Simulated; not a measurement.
## Single-point calculation, with input and output: SnP

System: SnP (I4mm, 2 atoms in the cell).
Method: DFT, PBEsol, plane waves, PAW, no spin polarisation.

The structure derives from an entry of the Crystallography Open Database. Figures and captions count atoms from 1; the log counts them from 0 in places.

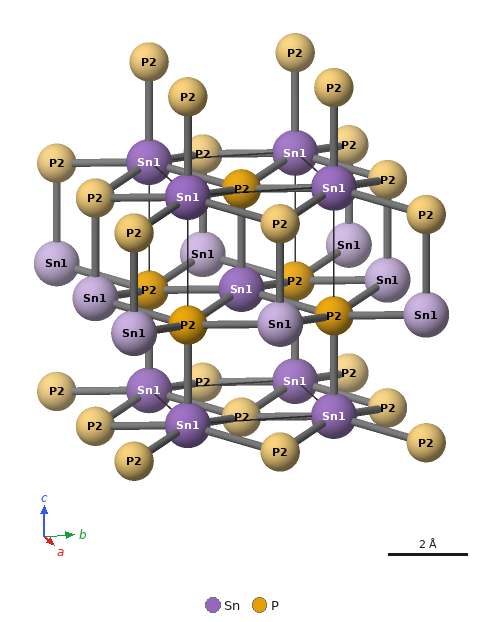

**Figure 1.** The input geometry (ball-and-stick view of the cell 2 times as large as that of the calculation, set on its symmetry axes, seen slightly off an axis; neighbours outside the cell are drawn fainter; atoms are numbered from 1 in the order of the input).

**Input file**
```yaml
crystal:
  lattice:
    - [-1.9159531848, 1.9159531848, 2.9800919978]
    - [1.9159531848, -1.9159531848, 2.9800919978]
    - [1.9159531848, 1.9159531848, -2.9800919978]
  atoms:
    - { symbol: Sn, position: [-0.005441079, -0.005441079, 0.0] }
    - { symbol: P, position: [0.433441079, 0.433441079, 0.0] }
basis:
  ecutwfc: 420
  ecutrho_ratio: 4
kpoints:
  mp_grid: { grid: [12, 12, 12] }
hamiltonian:
  xc: pbesol
scf:
  occupations: { method: methfessel_paxton, width: 0.2 }
output:
  forces: true
  stress: true
  write_density: true
  write_potential: true
  elf: true
  volumetric_format: npy
```

Run on 4 threads of Intel Xeon (Granite Rapids), 32 GiB of memory available, shared host.

Command:
```bash
dft run input.yaml --threads 4 --pin off --max-ram 9216MiB --backend cpu --events-out ev --progress --plain --runs-dir out
```

**The program's output**
```
Engine: dft, x86_64-unknown-linux-gnu
Pseudopotentials: kind: paw
Pseudopotential: Sn, paw, valence charge 14, recommended cutoff 420 eV (normal), Sn.paw
Pseudopotential: P, paw, valence charge 5, recommended cutoff 420 eV (normal), P.paw
Functional definition: PBEsol
  exchange = pbesol_x
  correlation = pbesol_c
Crystal: 2 atoms, lattice volume = 43.758 Å³
Basis set: ecut = 420 eV, 869 PW (Γ), exchange–correlation on 54×54×54 points (8 copies of the dense FFT grid, shifted against one another)
Bands: 14, of which v1, the nominal top of the filled ones, is band 10 counted from 1 (9 counted from 0)
Symmetry: 8 space group operations
Space group: I4mm (ITA 107), of the structure as read, at distance tolerance 3.5e-5 Å
k-points: 163 of 1728 (time reversal used)
Non-local potential: Sn, projectors of the file, l = 0: 2, l = 1: 2, l = 2: 2, l = 3: 2
Non-local potential: P, projectors of the file, l = 0: 2, l = 1: 2, l = 2: 2
PAW form: soft (Blöchl's): semilocal exchange-correlation on the pseudo side does not see the compensation charge
PAW frozen core: Sn, regenerated for the run's functional, and the local potential with it (the file was generated under x = pbe(κ = 0.804, μ = 0.2195149727645171), c = pbe(β = 0.06672455060314922))
PAW frozen core: P, regenerated for the run's functional, and the local potential with it (the file was generated under x = pbe(κ = 0.804, μ = 0.2195149727645171), c = pbe(β = 0.06672455060314922))
PAW one-centre angular grid: Sn, 590 points (default); XC on 64 Gauss nodes
PAW one-centre angular grid: P, 110 points (default); XC on 64 Gauss nodes
Initial density: superposition of atomic densities (neutral atoms: chi_scale 0, normalization atom), corrected by the library's trained network
Initial wavefunctions: pseudopotential atomic-orbital guess
Functional: x = pbesol(κ = 0.804, μ = 0.12345679012345678), c = pbesol(β = 0.046)
SCF iter   1: F=—  HF=-6689.942203 eV  |F-HF|=—  |Δ(HF+E_count)|=         —  Δρ=4.56e-3  dr2=1.53e-2  ethr=1.77e-3  ⟨swp⟩=5.6  Hψ=13436  notcnv=0
preconditioner: auto → Kerker (q_TF=auto, 2.374 Å⁻¹)  [metal: Δε(μ)=0.018 eV  Ē_g=18.324 eV  σ=0.200 eV  W_gap=0.07  n_scr=14 (ndim 8)  ℏωp=24.5 eV  f_vac=0.000  D(μ)=0.52/eV (n_scr^D=0)]
SCF iter   2: F=—  HF=-6689.937434 eV  |F-HF|=—  |Δ(HF+E_count)|=   4.77e-3  S|Δr|=    0.00e0  Δρ=2.59e-3  dr2=4.58e-3  ethr=8.05e-5  ⟨swp⟩=1.7  Hψ=3768  notcnv=0
SCF iter   3: F=—  HF=-6689.936088 eV  |F-HF|=—  |Δ(HF+E_count)|=   1.35e-3  S|Δr|=    0.00e0  Δρ=7.60e-4  dr2=1.49e-4  ethr=2.41e-5  ⟨swp⟩=2.8  Hψ=3853  notcnv=0
SCF iter   4: F=—  HF=-6689.936011 eV  |F-HF|=—  |Δ(HF+E_count)|=   7.74e-5  S|Δr|=    0.00e0  Δρ=3.24e-4  dr2=3.31e-5  ethr=7.83e-7  ⟨swp⟩=2.1  Hψ=3596  notcnv=0
SCF iter   5: F=—  HF=-6689.936015 eV  |F-HF|=—  |Δ(HF+E_count)|=   3.71e-6  S|Δr|=    0.00e0  Δρ=1.09e-4  dr2=4.66e-6  ethr=1.74e-7  ⟨swp⟩=2.0  Hψ=3630  notcnv=0
SCF iter   6: F=—  HF=-6689.936013 eV  |F-HF|=—  |Δ(HF+E_count)|=   1.48e-6  S|Δr|=    0.00e0  Δρ=2.48e-5  dr2=3.28e-7  ethr=2.45e-8  ⟨swp⟩=2.1  Hψ=3810  notcnv=0
SCF iter   7: F=-6689.936013 eV  HF=-6689.936013 eV  |F-HF|=4.52e-9  |Δ(HF+E_count)|=   4.10e-8  S|Δr|=    0.00e0  Δρ=3.87e-6  dr2=7.34e-9  ethr=5.26e-10  ⟨swp⟩=12.5  Hψ=18115  notcnv=0
SCF 1 converged in 7 iterations: F = -6689.936013 eV  dr2 = 7.34e-9
  greatest PAW one-centre occupation: 0.992 electrons in one spin orbital (limit 2), on the Sn atom at site 0 (counted from 0), in its partial waves of l = 2
```

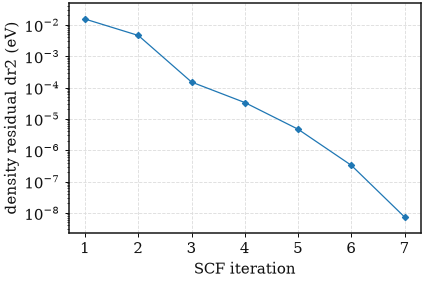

**Figure 2.** Convergence of the self-consistent field: density residual dr2 against the SCF iteration. The residual falls at every step.

```
SCF converged after 7 iterations
Stability not checked: this state was not tested for a lower state beside it, because cold or Methfessel-Paxton smearing, or corrected tetrahedra, fill the levels in a way that the test cannot read (fill_not_monotonic; see scf.lower_state_search)
Free energy (F): -6689.936013 eV
Harris-Foulkes:  -6689.936013 eV  (|F-HF|=4.52e-9)
Internal energy: -6689.935610 eV  (E = F + TS)
E sigma→0 (E₀):  -6689.935912 eV
Entropy (-TS):   -0.000403 eV (-0.201 meV/atom)
Fermi energy:    9.882617 eV
--- Per-component energies (eV) ---
  E_band       = -75.224991
  E_kinetic    = 256.863492
  E_local      = -978.880719  (includes V_loc(G=0)·N_el)
  E_nonlocal   = 3.850592
  E_hartree    = 582.015341
  E_xc         = -440.122772
  E_vxc        = -157.535390  (∫ρ·V_xc dr)
  E_paw        = -4620.038894  (= ΣΔE_a)
  E_vpaw       = -363.557095  (= ΣTr[D̂ρ^β])
  E_aug_tail   = 0.000002  (compensation charges beyond the density's cutoff)
  E_ewald      = -1493.953588
  E_core_change = 0.330936  (= ΣΔE_core)
  E_smearing   = -0.000403  (= −TS)
  E_closure    = -0.000000  (closes the sum)
  Σ components = -6689.936013   (vs F -6689.936013, Δ=0.00e0)
--- Forces (eV/Å), atoms counted from 1 ---
  atom   1  Sn    -0.00000000    -0.00000000     0.00103080
  atom   2  P      0.00000000     0.00000000    -0.00103526
  max |Σ_I F_I| component: 4.45e-6 eV/Å
--- Stress (GPa, compression-positive) ---
       -0.797096       0.000000      -0.000000
        0.000000      -0.797096       0.000000
       -0.000000      -0.000000      -0.699321
  P = ⅓ Tr σ = -0.7645 GPa (-7.645 kbar)
--- Band table (eV; the first three rows and the last of 163) ---
  k-point 0: bands = ["-11.5638", "-11.5566", "-11.5498", "-11.5338", "-11.5338", "-3.2597", "8.0802", "8.4232", "8.4232", "8.9645", "14.0540", "14.7888", "14.7888", "15.1505"]
  k-point 1: bands = ["-11.5625", "-11.5524", "-11.5524", "-11.5352", "-11.5317", "-3.1321", "6.7963", "8.1793", "8.7394", "9.9311", "13.8065", "14.3484", "14.6274", "15.5007"]
  k-point 2: bands = ["-11.5652", "-11.5543", "-11.5415", "-11.5382", "-11.5261", "-2.7511", "5.6281", "7.6023", "8.1757", "11.2350", "12.8050", "13.5933", "14.2127", "16.0922"]
  k-point 162: bands = ["-11.6060", "-11.5695", "-11.5380", "-11.4980", "-11.4980", "-0.7831", "2.9434", "6.3272", "6.7022", "6.7022", "12.6234", "17.9292", "17.9292", "18.0130"]
```

**File rho_z.tsv**
```
# z_ang	rho[e/angstrom^3]
# format = dft-planar-average/11
# lattice	-1.915953185	1.915953185	2.980091998
# lattice	1.915953185	-1.915953185	2.980091998
# lattice	1.915953185	1.915953185	-2.980091998
# sites	2
# site	50	0.000000000	0.000000000	-0.032429832
# site	15	0.000000000	0.000000000	2.583388582
0.000000	9.848485e-1
0.149176	9.523961e-1
0.298351	8.639306e-1
0.447527	7.414961e-1
0.596702	6.099693e-1
0.745878	4.881947e-1
0.895054	3.858677e-1
1.044229	3.052636e-1
1.193405	2.445057e-1
1.342580	2.001521e-1
1.491756	1.687011e-1
1.640932	1.473051e-1
1.790107	1.339819e-1
1.939283	1.275702e-1
2.088459	1.275702e-1
2.237634	1.339819e-1
2.386810	1.473051e-1
2.535985	1.687011e-1
2.685161	2.001521e-1
2.834337	2.445057e-1
2.983512	3.052636e-1
3.132688	3.858677e-1
3.281863	4.881947e-1
3.431039	6.099693e-1
3.580215	7.414961e-1
3.729390	8.639306e-1
3.878566	9.523961e-1
```

**Summary**

| quantity | value |
| --- | --- |
| outcome | converged |
| space group (tolerance 0.01 Å) | I4mm (107) |
| electrons treated | 19 |
| free energy | −6689.9360 eV |
| Fermi energy | 9.883 eV |
| pressure | −0.76 GPa |
| largest force (length of the vector) | 0.001 eV/Å |
| wall time | 1.8 s (CPU time 6.3 s) |
| peak memory | 0.48 GiB |

**Notes**

Settings chosen away from the usual ones: scf.occupations.method = "methfessel_paxton", scf.occupations.width = 0.2. These settings are looser than, or depart from, a standard set-up, so the numbers are not reference values for this system.
